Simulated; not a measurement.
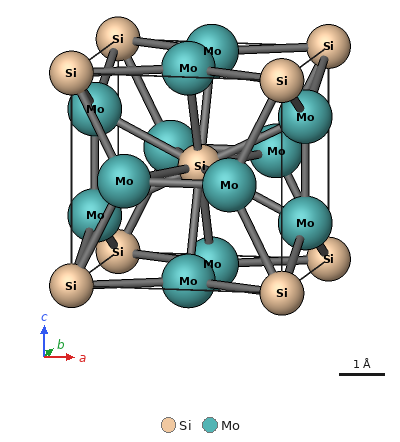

*The structure as given in the input (ball-and-stick view of the cell of the calculation, seen slightly off an axis).*

Near neighbours in the crystal (not all of them lie inside the picture): Si has 12 Mo at 2.74 Å; Mo has 2 Mo at 2.45 Å and 4 Si at 2.74 Å.

# Field-gradient calculation, with input and output: Mo$_{3}$Si

The run: field-gradient calculation of Mo$_{3}$Si (8 atoms in the cell). Method and program: DFT, r2SCAN, plane-wave PAW, default files, scalar-relativistic, frozen cores, no spin polarisation.

It belongs to a series of runs on one base structure; here: functional r2SCAN at the relaxed positions.

## The input
```yaml
crystal:
  lattice:
    - [4.893, 0.0, 0.0]
    - [0.0, 4.893, 0.0]
    - [0.0, 0.0, 4.893]
  atoms:
    - { symbol: Si, position: [0.0, 0.0, 0.0] }
    - { symbol: Si, position: [0.5, 0.5, 0.5] }
    - { symbol: Mo, position: [0.25, 0.0, 0.5] }
    - { symbol: Mo, position: [0.5, 0.75, 0.0] }
    - { symbol: Mo, position: [0.75, 0.0, 0.5] }
    - { symbol: Mo, position: [0.5, 0.25, 0.0] }
    - { symbol: Mo, position: [0.0, 0.5, 0.75] }
    - { symbol: Mo, position: [0.0, 0.5, 0.25] }
kpoints:
  mp_grid: { grid: [10, 10, 10] }
scf:
  occupations: { method: fermi_dirac, width: 0.05 }
hamiltonian:
  xc: r2scan
  pseudopotentials: { kind: paw, frozen_core: stored }
output:
  forces: true
  stress: true
  populations: true
  efg: { quadrupole_moments_barn: { Mo: -0.022 } }
```

Run on 1 thread of Intel Xeon @ 2.50GHz (Skylake/Cascade Lake), 189 GiB of memory available, shared host.

Launched with:
```bash
dft run input.yaml --threads 1 --pin off --max-ram 3072MiB --backend cpu --events-out ev --progress --plain --runs-dir out
```

## What the program printed
```
Mo: output.efg is read without spin–orbit coupling, which moves field gradients at and beside such atoms by some per cent and up to a factor of two; PAW files take it under magnetization.noncollinear and magnetization.spin_orbit
Engine: dft, x86_64-unknown-linux-gnu
Pseudopotentials: kind: paw
Pseudopotential: Si, paw, valence charge 4, recommended cutoff 500 eV (meta_gga), Si.paw
Pseudopotential: Mo, paw, valence charge 14, recommended cutoff 500 eV (meta_gga), Mo.paw
Functional definition: r2SCAN
  parameter k0 = 0.174
  parameter k1 = 0.065
  parameter a1 = 4.9479
  exchange = r2scan_x(k0 = k0, k1 = k1, a1 = a1)
  correlation = r2scan_c
Crystal: 8 atoms, lattice volume = 117.146 Å³
Basis set: ecut = 500 eV, 2945 PW (Γ), exchange–correlation on 144×144×144 points (64 copies of the dense FFT grid, shifted against one another)
Bands: 56, of which v1, the nominal top of the filled ones, is band 46 counted from 1 (45 counted from 0)
Symmetry: 48 space group operations
Space group: Pm-3n (ITA 223), of the structure as read, at distance tolerance 4.9e-5 Å
k-points: 56 of 1000
Non-local potential: Si, projectors of the file, l = 0: 2, l = 1: 2, l = 2: 2
Non-local potential: Mo, projectors of the file, l = 0: 3, l = 1: 2, l = 2: 2, l = 3: 1
PAW form: soft (Blöchl's): semilocal exchange-correlation on the pseudo side does not see the compensation charge
PAW frozen core: Si, as the file was generated: the input asks for it (`frozen_core: stored`)
PAW frozen core: Mo, as the file was generated: the input asks for it (`frozen_core: stored`)
PAW one-centre angular grid: Si, 302 points (default); XC on 160 Gauss nodes
PAW one-centre angular grid: Mo, 590 points (default); XC on 160 Gauss nodes
Initial density: superposition of atomic densities (neutral atoms: chi_scale 0, normalization atom), corrected by the library's trained network
Initial wavefunctions: pseudopotential atomic-orbital guess
Functional: x = r2scan, c = r2scan; τ floored in thin density (d = 2e-4 eV/Å³)
SCF iter   1: F=—  HF=-31086.337314 eV  |F-HF|=—  |Δ(HF+E_count)|=         —  Δρ=9.60e-3  dr2=6.48e-2  dr2_τ=1.18e-1  ethr=1.77e-3  ⟨swp⟩=5.8  Hψ=11107  notcnv=0  defer=19
preconditioner: auto → Kerker (q_TF=auto, 2.621 Å⁻¹)  [metal: Δε(μ)=0.026 eV  Ē_g=5.601 eV  σ=0.050 eV  W_gap=0.13  n_scr=32 (ndim 8)  ℏωp=22.8 eV  f_vac=0.000  D(μ)=3.67/eV (n_scr^D=26)]
SCF iter   2: F=—  HF=-31086.371652 eV  |F-HF|=—  |Δ(HF+E_count)|=   3.43e-2  Δρ=5.40e-3  dr2=1.80e-2  dr2_τ=7.89e-4  ethr=7.04e-5  ⟨swp⟩=2.0  Hψ=5348  notcnv=0  defer=85
SCF iter   3: F=—  HF=-31086.372044 eV  |F-HF|=—  |Δ(HF+E_count)|=   3.92e-4  Δρ=7.68e-4  dr2=4.24e-4  dr2_τ=1.82e-5  ethr=1.96e-5  ⟨swp⟩=2.4  Hψ=5627  notcnv=0  defer=85
SCF iter   4: F=—  HF=-31086.372170 eV  |F-HF|=—  |Δ(HF+E_count)|=   1.26e-4  Δρ=1.73e-4  dr2=2.64e-5  dr2_τ=1.15e-6  ethr=4.61e-7  ⟨swp⟩=2.0  Hψ=4275  notcnv=0  defer=85
SCF iter   5: F=—  HF=-31086.372180 eV  |F-HF|=—  |Δ(HF+E_count)|=   1.03e-5  Δρ=2.34e-5  dr2=5.09e-7  dr2_τ=3.07e-8  ethr=2.87e-8  ⟨swp⟩=2.0  Hψ=4288  notcnv=0  defer=85
SCF iter   6: F=-31086.372180 eV  HF=-31086.372180 eV  |F-HF|=2.79e-9  |Δ(HF+E_count)|=   3.54e-8  Δρ=3.80e-6  dr2=1.27e-8  dr2_τ=3.11e-9  ethr=1.09e-10  ⟨swp⟩=8.4  Hψ=12126  notcnv=0
SCF 1 converged in 6 iterations: F = -31086.372180 eV  dr2 = 1.27e-8
  greatest PAW one-centre occupation: 0.997 electrons in one spin orbital (limit 2), on the Mo atom at site 7 (counted from 0), in its partial waves of l = 0
```

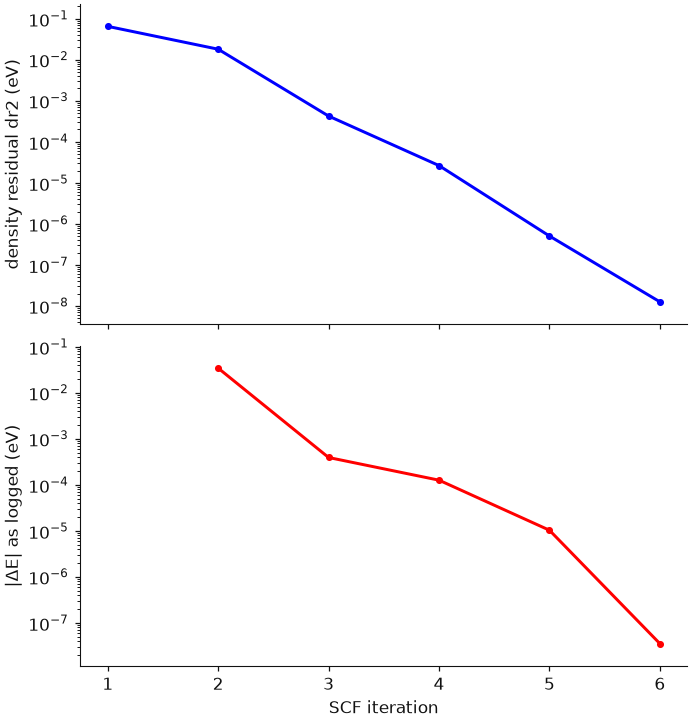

*Convergence of the self-consistent field: density residual dr2 and size of the energy change against the SCF iteration.*

The residual falls at every step.

```
SCF converged after 6 iterations
Free energy (F): -31086.372180 eV
Harris-Foulkes:  -31086.372180 eV  (|F-HF|=2.79e-9)
Internal energy: -31086.341515 eV  (E = F + TS)
E sigma→0 (E₀):  -31086.356847 eV
Entropy (-TS):   -0.030666 eV (-3.833 meV/atom)
Fermi energy:    19.681431 eV
--- Per-component energies (eV) ---
  E_band       = -428.282075
  E_kinetic    = 2738.975939
  E_local      = -5512.542438  (includes V_loc(G=0)·N_el)
  E_nonlocal   = 903.312526
  E_hartree    = 1928.860930
  E_xc         = -1180.160459
  E_vxc        = -1647.003538  (∫ρ·V_xc dr)
  E_paw        = -20344.626230  (= ΣΔE_a)
  E_vpaw       = -875.358877  (= ΣTr[D̂ρ^β])
  E_aug_tail   = -0.000001  (compensation charges beyond the density's cutoff)
  E_vtau       = 106.611236  (kinetic-family band-sum trace: ∫τ·v_τ [+ j·A + Jᵃ·Aᵃ] dr)
  E_ewald      = -9620.161782
  E_smearing   = -0.030666  (= −TS)
  E_closure    = -0.000000  (closes the sum)
  Σ components = -31086.372180   (vs F -31086.372180, Δ=0.00e0)
--- Forces (eV/Å), atoms counted from 1 ---
  atom   1  Si    -0.00000000     0.00000000     0.00000000
  atom   2  Si    -0.00000000     0.00000000     0.00000000
  atom   3  Mo     0.00000000     0.00000000     0.00000000
  atom   4  Mo    -0.00000000    -0.00000000     0.00000000
  atom   5  Mo    -0.00000000    -0.00000000     0.00000000
  atom   6  Mo     0.00000000     0.00000000     0.00000000
  atom   7  Mo    -0.00000000     0.00000000     0.00000000
  atom   8  Mo    -0.00000000    -0.00000000    -0.00000000
  max |Σ_I F_I| component: 8.02e-18 eV/Å
--- Stress (GPa, compression-positive) ---
       -1.507379       0.000000      -0.000000
       -0.000000      -1.507379       0.000000
        0.000000       0.000000      -1.507379
  P = ⅓ Tr σ = -1.5074 GPa (-15.074 kbar)
--- PAW observables at the nuclei: V_zz in 10²¹ V/m², potentials from the cell's mean, atoms counted from 1 ---
  atom   1  Si V_zz =    +0.000000   η = 0.0000   by run symmetry: forbidden
            electrostatic potential = -1371.412672 V   contact ρ = none
  atom   2  Si V_zz =    +0.000000   η = 0.0000   by run symmetry: forbidden
            electrostatic potential = -1371.412672 V   contact ρ = none
  atom   3  Mo V_zz =    +4.249362   η = 0.0000   by run symmetry: allowed   C_q = -2.2605 MHz
            electrostatic potential = -6360.898220 V   contact ρ = none
  atom   4  Mo V_zz =    +4.249362   η = 0.0000   by run symmetry: allowed   C_q = -2.2605 MHz
            electrostatic potential = -6360.898220 V   contact ρ = none
  atom   5  Mo V_zz =    +4.249362   η = 0.0000   by run symmetry: allowed   C_q = -2.2605 MHz
            electrostatic potential = -6360.898220 V   contact ρ = none
  atom   6  Mo V_zz =    +4.249362   η = 0.0000   by run symmetry: allowed   C_q = -2.2605 MHz
            electrostatic potential = -6360.898220 V   contact ρ = none
  atom   7  Mo V_zz =    +4.249362   η = 0.0000   by run symmetry: allowed   C_q = -2.2605 MHz
            electrostatic potential = -6360.898220 V   contact ρ = none
  atom   8  Mo V_zz =    +4.249362   η = 0.0000   by run symmetry: allowed   C_q = -2.2605 MHz
            electrostatic potential = -6360.898220 V   contact ρ = none
--- Band table (eV; the first three rows and the last of 56) ---
  k-point 0: bands = ["-43.6141", "-43.4876", "-43.4876", "-43.1337", "-43.1337", "-43.1337", "-18.1507", "-18.1507", "-17.9334", "-17.1189", "-17.1189", "-17.1189", "-16.5927", "-16.5927", "-16.5927", "-16.5596", "-16.5596", "-16.5596", "-16.4269", "-16.4269", "-16.4269", "-15.6212", "-15.6212", "-15.6212", "8.5676", "10.3146", "14.0474", "14.0474", "14.0474", "14.4904", "14.4904", "14.4904", "14.7652", "14.7652", "15.2501", "16.4209", "16.4209", "16.4209", "16.5625", "17.3792", "17.3792", "17.3792", "18.0155", "18.0155", "21.0196", "21.0196", "21.0196", "22.0118", "22.1539", "22.1539", "22.4826", "22.4826", "22.4826", "22.5442", "22.5442", "22.5608"]
  k-point 1: bands = ["-43.6090", "-43.4899", "-43.4812", "-43.1435", "-43.1337", "-43.1337", "-18.1487", "-18.1195", "-17.9161", "-17.1171", "-17.1171", "-17.1029", "-16.6196", "-16.6196", "-16.5887", "-16.5723", "-16.5296", "-16.5296", "-16.4319", "-16.4319", "-16.4311", "-15.6880", "-15.6213", "-15.6213", "8.6375", "10.2891", "14.0794", "14.0794", "14.1807", "14.2279", "14.5337", "14.5337", "14.7225", "15.0091", "15.3405", "16.2330", "16.3475", "16.3475", "16.5914", "17.3741", "17.4602", "17.4602", "18.0617", "18.0789", "20.8684", "20.9488", "20.9488", "21.9522", "22.0393", "22.1403", "22.3666", "22.3830", "22.3830", "22.4966", "22.4966", "22.5921"]
  k-point 2: bands = ["-43.5955", "-43.4968", "-43.4616", "-43.1717", "-43.1337", "-43.1337", "-18.1427", "-18.0747", "-17.8177", "-17.1128", "-17.1128", "-17.0577", "-16.6503", "-16.6503", "-16.6093", "-16.5771", "-16.4911", "-16.4911", "-16.4444", "-16.4444", "-16.4430", "-15.8794", "-15.6218", "-15.6218", "8.8367", "10.2227", "13.8289", "14.1682", "14.1682", "14.4106", "14.6420", "14.6420", "14.6896", "15.3657", "15.6306", "15.8866", "16.2361", "16.2361", "16.6746", "17.3542", "17.5706", "17.5706", "18.1281", "18.2140", "20.3552", "20.7837", "20.7837", "21.6611", "21.8138", "21.9424", "22.0981", "22.0981", "22.4087", "22.4087", "22.5003", "22.7643"]
  k-point 55: bands = ["-43.3355", "-43.3355", "-43.3355", "-43.3355", "-43.3355", "-43.3355", "-17.0209", "-17.0209", "-16.9982", "-16.9982", "-16.9982", "-16.9982", "-16.9982", "-16.9982", "-16.5905", "-16.5905", "-16.5905", "-16.5905", "-16.5905", "-16.5905", "-16.5102", "-16.5102", "-16.5102", "-16.5102", "10.6280", "10.6280", "14.5840", "14.5840", "14.5840", "14.5840", "14.5840", "14.5840", "16.3807", "16.3807", "16.3807", "16.3807", "16.3807", "16.3807", "17.8733", "17.8733", "17.8733", "17.8733", "18.3595", "18.3595", "18.3595", "18.3595", "18.3595", "18.3595", "20.9978", "20.9978", "20.9978", "20.9978", "20.9978", "20.9978", "22.0398", "22.0398"]
--- Löwdin populations: 8 sites ---
  site symbol       q [e]
     0     Si      4.1039
     1     Si      4.1039
     2     Mo     13.8672
     3     Mo     13.8672
     4     Mo     13.8672
     5     Mo     13.8672
     6     Mo     13.8672
     7     Mo     13.8672
  spilling = 0.006403 (of n_electrons = 92.000000)
```

## File populations.tsv
```
# site	symbol	l	j	q
# orbitals = lowdin
# n_electrons = 92.000000
# spilling = 0.006403
0	Si	0_3S	-	1.144545
0	Si	1_3P	-	2.959317
1	Si	0_3S	-	1.144545
1	Si	1_3P	-	2.959317
2	Mo	0_4S	-	1.938699
2	Mo	0_5S	-	0.572364
2	Mo	1_4P	-	5.980755
2	Mo	2_4D	-	5.375387
3	Mo	0_4S	-	1.938699
3	Mo	0_5S	-	0.572364
3	Mo	1_4P	-	5.980755
3	Mo	2_4D	-	5.375387
4	Mo	0_4S	-	1.938699
4	Mo	0_5S	-	0.572364
4	Mo	1_4P	-	5.980755
4	Mo	2_4D	-	5.375387
5	Mo	0_4S	-	1.938699
5	Mo	0_5S	-	0.572364
5	Mo	1_4P	-	5.980755
5	Mo	2_4D	-	5.375387
6	Mo	0_4S	-	1.938699
6	Mo	0_5S	-	0.572364
6	Mo	1_4P	-	5.980755
6	Mo	2_4D	-	5.375387
7	Mo	0_4S	-	1.938699
7	Mo	0_5S	-	0.572364
7	Mo	1_4P	-	5.980755
7	Mo	2_4D	-	5.375387
```

## Key numbers

```json
{"quantity": "outcome", "value": "converged"}
{"quantity": "space group (tolerance 0.01 Å)", "value": "Pm-3n (223)"}
{"quantity": "electrons treated", "value": "92"}
{"quantity": "free energy", "value": "−31086.3722 eV"}
{"quantity": "Fermi energy", "value": "19.681 eV"}
{"quantity": "pressure", "value": "−1.51 GPa"}
{"quantity": "field gradient V_zz (10²¹ V/m²)", "value": "Si 0.0000, Si 0.0000, Mo 4.25, Mo 4.25, Mo 4.25, Mo 4.25, Mo 4.25, Mo 4.25"}
{"quantity": "largest force (length of the vector), held atoms and coordinates included", "value": "under 0.001 eV/Å"}
{"quantity": "wall time", "value": "88 s"}
{"quantity": "peak memory", "value": "0.76 GiB"}
```

## Notes

Warnings of the run: the field gradients leave out spin–orbit coupling.
